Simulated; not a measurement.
# LaGe3Ir: elastic constants, part 2 of 3

Aim: for LaGe3Ir, relax the cell, tighten the relaxation for response calculations and compute the elastic constants.

DFT PBE, scalar-relativistic, plane waves, PAW. The steps go on from the part before.

### 4 Relaxing to 0.001 eV/Å, with the smearing for a metal

Response functions are second derivatives at a minimum, so forces and stress are first brought close to zero on the mesh and occupations that the response runs use.

input.yaml reads:

```yaml
crystal:
  lattice:
    - [-2.2365886668, 2.2365886668, 5.0881886149]
    - [2.2365886668, -2.2365886668, 5.0881886149]
    - [2.2365886668, 2.2365886668, -5.0881886149]
  atoms:
    - { symbol: La, position: [0.5786386906, 0.5786386906, 0.0] }
    - { symbol: Ge, position: [0.3426241245, 0.8426241245, 0.5] }
    - { symbol: Ge, position: [0.8426241245, 0.3426241245, 0.5] }
    - { symbol: Ge, position: [0.0006516718, 0.0006516718, 0.0] }
    - { symbol: Ir, position: [0.2384988787, 0.2384988787, 0.0] }
basis:
  ecutwfc: 420
kpoints:
  mp_grid: { grid: [12, 12, 12] }
hamiltonian:
  xc: pbe
scf:
  occupations: { method: fermi_dirac, width: 0.15 }
output:
  forces: true
  stress: true
  eigenvalues: true
  write_density: true
  write_potential: true
  elf: true
  volumetric_format: npy
relax:
  adjacent_minimum: "off"
  f_tol: 0.001
  max_steps: 60
  cell: { stress_tol: 0.01 }
```

Command:

```sh
$ dft run input.yaml --threads 2 --pin off --max-ram 5120MiB --backend cpu --events-out ev --progress --plain --runs-dir out
```

The program printed:

```text
Warning: RAYON_NUM_THREADS=2 ignored (pool sized by the plan → 2); use --threads N
band count auto-derived: 43 (N_el = 70.0; filled up to band 35; 42 by the electrons, moments and atoms)
Engine: dft, aarch64-unknown-linux-gnu
Pseudopotentials: kind: paw
Pseudopotential: La, paw, valence charge 11, recommended cutoff 420 eV (normal), La.paw
Pseudopotential: Ge, paw, valence charge 14, recommended cutoff 420 eV (normal), Ge.paw
Pseudopotential: Ir, paw, valence charge 17, recommended cutoff 420 eV (normal), Ir.paw
Functional definition: PBE
  parameter kappa = 0.804
  parameter beta = 0.06672455060314922
  exchange = pbe_x(kappa = kappa, mu = beta*pi^2/3)
  correlation = pbe_c(beta = beta)
Crystal: 5 atoms, lattice volume = 101.811 Å³
Basis set: ecut = 420 eV, 1993 PW (Γ), exchange–correlation on 90×90×90 points (8 copies of the dense FFT grid, shifted against one another)
Bands: 43, of which v1, the nominal top of the filled ones, is band 35 counted from 1 (34 counted from 0)
Symmetry: 8 space group operations
Space group: I4mm (ITA 107), of the structure as read, at distance tolerance 4.7e-5 Å
k-points: 163 of 1728 (time reversal used)
Non-local potential: La, projectors of the file, l = 0: 3, l = 1: 2, l = 2: 2, l = 3: 3
Non-local potential: Ge, projectors of the file, l = 0: 2, l = 1: 2, l = 2: 3, l = 3: 1
Non-local potential: Ir, projectors of the file, l = 0: 3, l = 1: 2, l = 2: 2, l = 3: 1
PAW form: soft (Blöchl's): semilocal exchange-correlation on the pseudo side does not see the compensation charge
PAW one-centre angular grid: La, 590 points (default); XC on 64 Gauss nodes
PAW one-centre angular grid: Ge, 590 points (default); XC on 64 Gauss nodes
PAW one-centre angular grid: Ir, 590 points (default); XC on 64 Gauss nodes
Initial density: superposition of atomic densities (neutral atoms: chi_scale 0, normalization atom), corrected by the library's trained network
Initial wavefunctions: pseudopotential atomic-orbital guess
Functional: x = pbe(κ = 0.804, μ = 0.2195149727645171), c = pbe(β = 0.06672455060314922)
SCF iter   1: F=—  HF=-31074.021599 eV  |F-HF|=—  |Δ(HF+E_count)|=         —  Δρ=3.26e-3  dr2=9.04e-3  ethr=1.77e-3  ⟨swp⟩=5.5  Hψ=22297  notcnv=0
preconditioner: auto → Kerker (q_TF=auto, 2.563 Å⁻¹)  [metal: Δε(μ)=0.015 eV  Ē_g=17.337 eV  σ=0.150 eV  W_gap=0.03  n_scr=32 (ndim 8)  ℏωp=28.5 eV  f_vac=0.000  D(μ)=1.64/eV (n_scr^D=10)]
SCF iter   2: F=—  HF=-31074.022739 eV  |F-HF|=—  |Δ(HF+E_count)|=   1.14e-3  Δρ=1.88e-3  dr2=3.00e-3  ethr=1.29e-5  ⟨swp⟩=2.0  Hψ=13557  notcnv=0
SCF iter   3: F=—  HF=-31074.023321 eV  |F-HF|=—  |Δ(HF+E_count)|=   5.81e-4  Δρ=7.52e-4  dr2=9.54e-4  ethr=4.28e-6  ⟨swp⟩=2.0  Hψ=8765  notcnv=0
SCF iter   4: F=—  HF=-31074.023259 eV  |F-HF|=—  |Δ(HF+E_count)|=   6.19e-5  Δρ=1.87e-4  dr2=4.76e-5  ethr=1.36e-6  ⟨swp⟩=2.0  Hψ=8968  notcnv=0
SCF iter   5: F=—  HF=-31074.023370 eV  |F-HF|=—  |Δ(HF+E_count)|=   1.11e-4  Δρ=6.33e-5  dr2=5.73e-6  ethr=6.80e-8  ⟨swp⟩=2.0  Hψ=11327  notcnv=0
SCF iter   6: F=—  HF=-31074.023370 eV  |F-HF|=—  |Δ(HF+E_count)|=   5.76e-7  Δρ=2.09e-5  dr2=6.19e-7  ethr=8.19e-9  ⟨swp⟩=2.0  Hψ=11097  notcnv=0
SCF iter   7: F=—  HF=-31074.023370 eV  |F-HF|=—  |Δ(HF+E_count)|=   1.83e-7  Δρ=1.09e-5  dr2=1.68e-7  ethr=1.43e-10  ⟨swp⟩=9.8  Hψ=51901  notcnv=0
SCF iter   8: F=-31074.023370 eV  HF=-31074.023370 eV  |F-HF|=9.69e-9  |Δ(HF+E_count)|=   5.50e-8  Δρ=3.52e-6  dr2=2.14e-8  ethr=1.43e-10  ⟨swp⟩=7.1  Hψ=42863  notcnv=0
SCF 1 converged in 8 iterations: F = -31074.023370 eV  dr2 = 2.14e-8
relax step   1: F+E_penalty+E_count = -31074.02336993 eV  Δ(F+E_penalty+E_count) = +0.000e0 eV  max|allowed force component| = 2.193e-2 eV/Å  Δτ_max = 0.0000 Å  P = +0.083 GPa  Ω = 101.811 Å³  (8 SCF iters, dr2 threshold 1.00e-7 eV, accepted)
Crystal: 5 atoms, lattice volume = 101.937 Å³
Basis set: ecut = 420 eV, 1985 PW (Γ), exchange–correlation on 90×90×90 points (8 copies of the dense FFT grid, shifted against one another)
Initial density: handed on by an earlier stage of this run
Initial wavefunctions: those handed on with the density
iter 1 solved again at ethr=7.15e-7 eV; its pass at ethr=3.10e-3 eV (dr2=5.00e-4 eV) is discarded
SCF iter   1: F=—  HF=-31074.023519 eV  |F-HF|=—  |Δ(HF+E_count)|=         —  Δρ=3.95e-4  dr2=4.82e-4  ethr=7.15e-7  ⟨swp⟩=2.1  Hψ=30824  notcnv=0
preconditioner: auto → Kerker (q_TF=auto, 2.563 Å⁻¹)  [metal: Δε(μ)=0.015 eV  Ē_g=17.365 eV  σ=0.150 eV  W_gap=0.03  n_scr=32 (ndim 8)  ℏωp=28.5 eV  f_vac=0.000  D(μ)=1.66/eV (n_scr^D=10)]
SCF iter   2: F=—  HF=-31074.023459 eV  |F-HF|=—  |Δ(HF+E_count)|=   6.00e-5  Δρ=2.28e-4  dr2=1.70e-4  ethr=6.89e-7  ⟨swp⟩=1.9  Hψ=7348  notcnv=0
SCF iter   3: F=—  HF=-31074.023424 eV  |F-HF|=—  |Δ(HF+E_count)|=   3.51e-5  Δρ=1.52e-4  dr2=7.30e-5  ethr=2.43e-7  ⟨swp⟩=2.0  Hψ=11147  notcnv=0
SCF iter   4: F=—  HF=-31074.023409 eV  |F-HF|=—  |Δ(HF+E_count)|=   1.44e-5  Δρ=4.08e-5  dr2=2.17e-6  ethr=1.04e-7  ⟨swp⟩=2.0  Hψ=9828  notcnv=0
SCF iter   5: F=—  HF=-31074.023510 eV  |F-HF|=—  |Δ(HF+E_count)|=   1.00e-4  Δρ=1.41e-5  dr2=2.11e-7  ethr=3.11e-9  ⟨swp⟩=2.1  Hψ=11290  notcnv=0
SCF iter   6: F=-31074.023510 eV  HF=-31074.023510 eV  |F-HF|=3.03e-8  |Δ(HF+E_count)|=   5.49e-8  Δρ=6.02e-6  dr2=4.37e-8  ethr=6.33e-11  ⟨swp⟩=9.0  Hψ=47360  notcnv=0
SCF 2 converged in 6 iterations: F = -31074.023510 eV  dr2 = 4.37e-8
relax step   2: F+E_penalty+E_count = -31074.02350977 eV  Δ(F+E_penalty+E_count) = -1.398e-4 eV  max|allowed force component| = 7.099e-3 eV/Å  Δτ_max = 0.0057 Å  P = -0.058 GPa  Ω = 101.937 Å³  energy of the carried Pulay correction = -2.660e-5 eV  (6 SCF iters, dr2 threshold 4.43e-8 eV, accepted)
Crystal: 5 atoms, lattice volume = 101.872 Å³
iter 1 solved again at ethr=2.37e-8 eV; its pass at ethr=3.10e-3 eV (dr2=1.66e-5 eV) is discarded
SCF iter   1: F=—  HF=-31074.023443 eV  |F-HF|=—  |Δ(HF+E_count)|=         —  Δρ=8.46e-5  dr2=1.79e-5  ethr=2.37e-8  ⟨swp⟩=2.1  Hψ=30631  notcnv=0
preconditioner: auto → Kerker (q_TF=auto, 2.563 Å⁻¹)  [metal: Δε(μ)=0.013 eV  Ē_g=17.363 eV  σ=0.150 eV  W_gap=0.02  n_scr=32 (ndim 8)  ℏωp=28.5 eV  f_vac=0.000  D(μ)=1.66/eV (n_scr^D=10)]
SCF iter   2: F=—  HF=-31074.023441 eV  |F-HF|=—  |Δ(HF+E_count)|=   2.30e-6  Δρ=4.22e-5  dr2=4.23e-6  ethr=2.37e-8  ⟨swp⟩=2.0  Hψ=8338  notcnv=0
SCF iter   3: F=—  HF=-31074.023542 eV  |F-HF|=—  |Δ(HF+E_count)|=   1.02e-4  Δρ=2.13e-5  dr2=1.62e-6  ethr=6.04e-9  ⟨swp⟩=2.1  Hψ=8477  notcnv=0
SCF iter   4: F=—  HF=-31074.023542 eV  |F-HF|=—  |Δ(HF+E_count)|=   4.05e-7  Δρ=6.40e-6  dr2=5.51e-8  ethr=2.32e-9  ⟨swp⟩=2.0  Hψ=9621  notcnv=0
SCF iter   5: F=-31074.023542 eV  HF=-31074.023542 eV  |F-HF|=1.01e-8  |Δ(HF+E_count)|=   6.64e-9  Δρ=2.33e-6  dr2=6.95e-9  ethr=1.32e-11  ⟨swp⟩=8.0  Hψ=43628  notcnv=0
SCF 3 converged in 5 iterations: F = -31074.023542 eV  dr2 = 6.95e-9
relax step   3: F+E_penalty+E_count = -31074.02354207 eV  Δ(F+E_penalty+E_count) = -3.229e-5 eV  max|allowed force component| = 1.237e-3 eV/Å  Δτ_max = 0.0008 Å  P = +0.003 GPa  Ω = 101.872 Å³  energy of the carried Pulay correction = -1.296e-5 eV  (5 SCF iters, dr2 threshold 9.21e-9 eV, accepted)
Crystal: 5 atoms, lattice volume = 101.874 Å³
iter 1 solved again at ethr=4.31e-10 eV; its pass at ethr=3.10e-3 eV (dr2=3.01e-7 eV) is discarded
SCF iter   1: F=—  HF=-31074.023543 eV  |F-HF|=—  |Δ(HF+E_count)|=         —  Δρ=1.21e-5  dr2=3.36e-7  ethr=4.31e-10  ⟨swp⟩=2.2  Hψ=30898  notcnv=0
preconditioner: auto → Kerker (q_TF=auto, 2.563 Å⁻¹)  [metal: Δε(μ)=0.014 eV  Ē_g=17.364 eV  σ=0.150 eV  W_gap=0.02  n_scr=32 (ndim 8)  ℏωp=28.5 eV  f_vac=0.000  D(μ)=1.66/eV (n_scr^D=10)]
SCF iter   2: F=—  HF=-31074.023542 eV  |F-HF|=—  |Δ(HF+E_count)|=   1.07e-6  Δρ=7.22e-6  dr2=1.39e-7  ethr=4.31e-10  ⟨swp⟩=2.3  Hψ=8866  notcnv=0
SCF iter   3: F=—  HF=-31074.023542 eV  |F-HF|=—  |Δ(HF+E_count)|=   3.14e-8  Δρ=3.82e-6  dr2=3.60e-8  ethr=1.99e-10  ⟨swp⟩=2.1  Hψ=9419  notcnv=0
SCF iter   4: F=—  HF=-31074.023542 eV  |F-HF|=—  |Δ(HF+E_count)|=   8.99e-9  Δρ=1.10e-6  dr2=1.16e-9  ethr=5.14e-11  ⟨swp⟩=2.3  Hψ=11938  notcnv=0
SCF iter   5: F=-31074.023542 eV  HF=-31074.023542 eV  |F-HF|=2.55e-11  |Δ(HF+E_count)|=  9.09e-11  Δρ=2.45e-7  dr2=6.81e-11  ethr=1.00e-12  ⟨swp⟩=5.8  Hψ=38428  notcnv=0
SCF 4 converged in 5 iterations: F = -31074.023542 eV  dr2 = 6.81e-11
relax step   4: F+E_penalty+E_count = -31074.02354210 eV  Δ(F+E_penalty+E_count) = -3.523e-8 eV  max|allowed force component| = 1.623e-4 eV/Å  Δτ_max = 0.0001 Å  P = +0.001 GPa  Ω = 101.874 Å³  energy of the carried Pulay correction = -1.327e-5 eV  (5 SCF iters, dr2 threshold 9.57e-11 eV, accepted)
Initial wavefunctions: pseudopotential atomic-orbital guess (no wavefunctions were taken with the density)
iter 1 solved again at ethr=1.34e-7 eV; its pass at ethr=3.10e-3 eV (dr2=9.39e-5 eV) is discarded
SCF iter   1: F=—  HF=-31074.023549 eV  |F-HF|=—  |Δ(HF+E_count)|=         —  Δρ=2.20e-6  dr2=9.64e-10  ethr=1.34e-7  ⟨swp⟩=3.8  Hψ=43814  notcnv=0
eigensolver tolerance schedule: the retry pair's looser diagonalisation over-reported the residual by 97477.77 of it (diagonalisation noise at an unbounded share of the residual, at the tolerance the schedule requests for it); recorded, not acted on — ethr = c·dr2/N_el stays at c = 1.0e-1
SCF iter   2: F=—  HF=-31074.023551 eV  |F-HF|=—  |Δ(HF+E_count)|=   2.92e-6  Δρ=1.13e-6  dr2=3.55e-10  ethr=1.38e-12  ⟨swp⟩=3.8  Hψ=19388  notcnv=0
SCF iter   3: F=—  HF=-31074.023551 eV  |F-HF|=—  |Δ(HF+E_count)|=  1.86e-10  Δρ=4.79e-7  dr2=7.00e-11  ethr=1.00e-12  ⟨swp⟩=2.0  Hψ=8108  notcnv=0
SCF iter   4: F=—  HF=-31074.023551 eV  |F-HF|=—  |Δ(HF+E_count)|=  5.09e-11  Δρ=9.42e-8  dr2=8.22e-12  ethr=1.00e-12  ⟨swp⟩=1.0  Hψ=7009  notcnv=0
SCF iter   5: F=—  HF=-31074.023551 eV  |F-HF|=—  |Δ(HF+E_count)|=    0.00e0  Δρ=3.39e-8  dr2=2.04e-12  ethr=1.00e-12  ⟨swp⟩=6.1  Hψ=31199  notcnv=0
SCF iter   6: F=-31074.023551 eV  HF=-31074.023551 eV  |F-HF|=0.00e0  |Δ(HF+E_count)|=    0.00e0  Δρ=2.07e-8  dr2=1.02e-12  ethr=1.00e-12  ⟨swp⟩=5.0  Hψ=25892  notcnv=0
SCF 5 converged in 6 iterations: F = -31074.023551 eV  dr2 = 1.02e-12
relax step   5: F+E_penalty+E_count = -31074.02355149 eV  Δ(F+E_penalty+E_count) = -9.388e-6 eV  max|allowed force component| = 1.654e-4 eV/Å  Δτ_max = 0.0000 Å  P = +0.001 GPa  Ω = 101.874 Å³  stress off target by 1.28e-3 GPa  SCF on the basis re-selected at this cell (its energy is not comparable with the rows above)  (6 SCF iters)
basis re-selected at this cell: Δ(F+E_penalty+E_count) = -9.388e-6 eV, ΔP = -0.000 GPa vs the last step (what re-selecting the basis moved, of the pressure what is left beyond the Pulay correction that the steps carried, after the strain that the cell walked since its last selection, with what the two solves' SCF thresholds leave and, on support functions, any second-order correction that the steps lacked; it is no measure of the basis error at this ecutwfc). This SCF's stress stands 1.28e-3 GPa from its target on what of the cell is left free (relax.cell.stress_tol is 1.00e-2 GPa) and its largest allowed force component is 1.65e-4 eV/Å (relax.f_tol is 1.00e-3 eV/Å): within both
SCF converged after 6 iterations
Free energy (F): -31074.023551 eV
Harris-Foulkes:  -31074.023551 eV  (|F-HF|=0.00e0)
Internal energy: -31073.899643 eV  (E = F + TS)
E sigma→0 (E₀):  -31073.961597 eV
Entropy (-TS):   -0.123909 eV (-24.782 meV/atom)
Fermi energy:    13.782150 eV
--- Per-component energies (eV) ---
  E_band       = -520.673723
  E_kinetic    = 1150.016781
  E_local      = -9061.129968  (includes V_loc(G=0)·N_el)
  E_nonlocal   = 1423.201399
  E_hartree    = 3921.538748
  E_xc         = -635.517329
  E_vxc        = -643.569944  (∫ρ·V_xc dr)
  E_paw        = -20698.852082  (= ΣΔE_a)
  E_vpaw       = -1232.270614  (= ΣTr[D̂ρ^β])
  E_aug_tail   = 0.001125  (compensation charges beyond the density's cutoff)
  E_ewald      = -7173.158316
  E_smearing   = -0.123909  (= −TS)
  E_closure    = 0.000000  (closes the sum)
  Σ components = -31074.023551   (vs F -31074.023551, Δ=0.00e0)
--- Forces (eV/Å), atoms counted from 1 ---
  atom   1  La     0.00000000     0.00000000    -0.00010109
  atom   2  Ge     0.00000000     0.00000000     0.00011280
  atom   3  Ge    -0.00000000     0.00000000     0.00011280
  atom   4  Ge    -0.00000000     0.00000000    -0.00016528
  atom   5  Ir    -0.00000000     0.00000000     0.00004128
  max |Σ_I F_I| component: 5.15e-7 eV/Å
--- Stress (GPa, compression-positive) ---
        0.001280       0.000000      -0.000000
        0.000000       0.001280      -0.000000
       -0.000000       0.000000      -0.000047
  P = ⅓ Tr σ = 0.0008 GPa (0.008 kbar)
--- Band table (eV; the first three rows and the last of 163) ---
  k-point 0: bands = ["-78.2370", "-35.1741", "-35.1741", "-35.1480", "-19.0441", "-10.9004", "-10.8821", "-10.8639", "-10.8622", "-10.8622", "-10.7860", "-10.7751", "-10.7603", "-10.7603", "-10.7551", "-10.6918", "-10.6707", "-10.6431", "-10.6311", "-10.6311", "-2.8763", "-2.7307", "-2.7307", "1.8085", "6.3674", "6.3816", "8.9997", "8.9997", "9.8393", "10.6570", "11.0834", "11.1954", "12.3619", "12.3619", "13.7459", "13.7459", "15.0028", "15.0615", "15.6115", "15.6319", "15.6319", "15.7643", "15.7879"]
  k-point 1: bands = ["-78.2370", "-35.1742", "-35.1742", "-35.1480", "-19.0429", "-10.8995", "-10.8790", "-10.8655", "-10.8617", "-10.8617", "-10.7892", "-10.7738", "-10.7623", "-10.7603", "-10.7548", "-10.6916", "-10.6706", "-10.6438", "-10.6312", "-10.6311", "-2.8731", "-2.7515", "-2.7428", "1.9298", "6.2046", "6.3696", "8.7838", "9.0755", "10.0572", "10.9044", "10.9944", "11.1522", "12.4125", "12.5184", "13.0369", "13.5395", "15.1973", "15.2412", "15.6115", "15.6172", "15.6350", "15.7732", "15.8002"]
  k-point 2: bands = ["-78.2370", "-35.1744", "-35.1744", "-35.1478", "-19.0396", "-10.8970", "-10.8702", "-10.8694", "-10.8609", "-10.8604", "-10.7982", "-10.7702", "-10.7678", "-10.7605", "-10.7539", "-10.6910", "-10.6699", "-10.6454", "-10.6319", "-10.6313", "-2.8672", "-2.7986", "-2.7758", "2.2715", "5.8124", "6.3327", "8.5228", "9.2637", "10.2156", "10.7236", "11.0925", "11.4170", "12.1381", "12.4554", "12.8044", "13.4008", "15.2748", "15.4682", "15.5744", "15.6202", "15.6486", "15.7891", "15.8362"]
  k-point 162: bands = ["-78.2370", "-35.1741", "-35.1741", "-35.1481", "-19.0428", "-10.9014", "-10.8818", "-10.8637", "-10.8622", "-10.8622", "-10.7860", "-10.7724", "-10.7601", "-10.7601", "-10.7563", "-10.6920", "-10.6701", "-10.6441", "-10.6309", "-10.6309", "-3.0017", "-2.7377", "-2.7377", "2.6116", "5.0583", "6.1978", "9.4305", "9.4400", "9.4400", "11.1279", "11.3872", "11.3872", "11.6432", "13.4942", "14.6272", "14.6272", "14.7705", "15.1227", "15.5687", "15.5911", "15.7099", "15.7099", "15.8699"]
--- Relaxed structure (4 steps of the walk, 4 accepted, 1 SCFs on fresh bases) ---
  F+E_penalty+E_count = -31074.02355149 eV   max|allowed force component| = 1.654e-4 eV/Å   (the final SCF, on the basis selected at the relaxed cell)
  cell:  # Å, volume = 101.8739 Å³
    - [-2.2388258284449303, 2.2388258284449303, 5.0811539001817385]
    - [2.2388258284449303, -2.2388258284449303, 5.0811539001817385]
    - [2.2388258284449303, 2.2388258284449303, -5.0811539001817385]
  atoms:
    - { symbol: La, position: [0.5791306583385426, 0.5791306583385426, -2.647572671592064e-20] }
    - { symbol: Ge, position: [0.3425229408701244, 0.8425229408701246, 0.5000000000000001] }
    - { symbol: Ge, position: [0.8425229408701246, 0.3425229408701244, 0.5000000000000001] }
    - { symbol: Ge, position: [0.00029699476308838975, 0.0002969947630883896, -1.5689345886163777e-19] }
    - { symbol: Ir, position: [0.23856395525812024, 0.23856395525812024, -7.171793352792931e-20] }
```

Run time: 3.4 min. Hardware: 2 threads of Arm Neoverse V2, shared host; peak memory 0.83 GiB.

Step by step:

```
step  E - E(step 1) (eV/cell)  largest force component (eV/Å)  pressure (GPa)  volume (Å³)
   1                   0.0000                          0.0219            0.08       101.81
   2                  -0.0001                          0.0071           -0.06       101.94
   3                  -0.0002                          0.0012            0.00       101.87
   4                  -0.0002                          0.0002            0.00       101.87
   5                  -0.0002                          0.0002            0.00       101.87
```

Step 1 is the start. Step 5 repeats the geometry before it on a plane-wave basis chosen anew for that cell, so its energy need not be comparable with the rows above.

Lengths and angles in the start's conventional setting:

|  | before | after | change |
| --- | --- | --- | --- |
| a (Å) | 4.473 | 4.478 | +0.1 % |
| b (Å) | 4.473 | 4.478 | +0.1 % |
| c (Å) | 10.176 | 10.162 | -0.1 % |
| volume (Å³/atom) | 20.36 | 20.37 | +0.1 % |
| shortest distance (Å) | 2.420 | 2.421 | 0.0 % |
| space group (0.01 Å) | I4mm | I4mm | same |

The run keeps the 8 symmetry operations of the start, so it could not have lowered the symmetry.

The maps below are laid out on this run's own conventional cell (a, b, c = 4.478, 4.478, 10.162 Å).

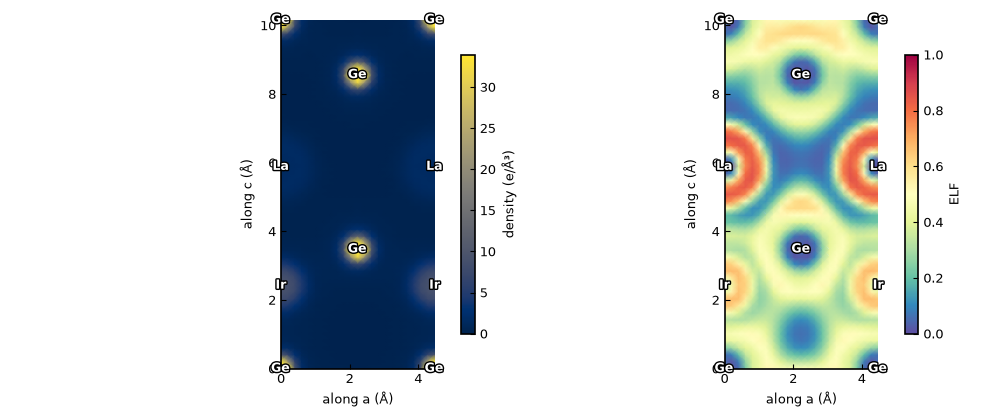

Density (left) and ELF (right) in a lattice plane of the grid's cell (edges 4.48 and 10.16 Å, at 0.000 of the third edge), which holds La and Ge and Ir. Only atoms in the plane are labelled; the density scale stops at 33.93 e/Å³. Both are smooth fields of the valence electrons: close to the nuclei they are not physical.

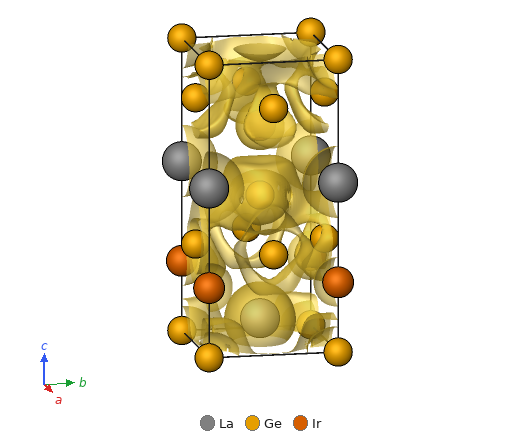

Surface of ELF = 0.44, drawn in one cell.

The highest ELF values outside the cores: 0.61 beside Ge, off the lines to its neighbours, 1.3 Å from Ge; 0.50 on the Ge–Ir line, 1.1 Å from Ge.

(Continued in part 3 of 3.)
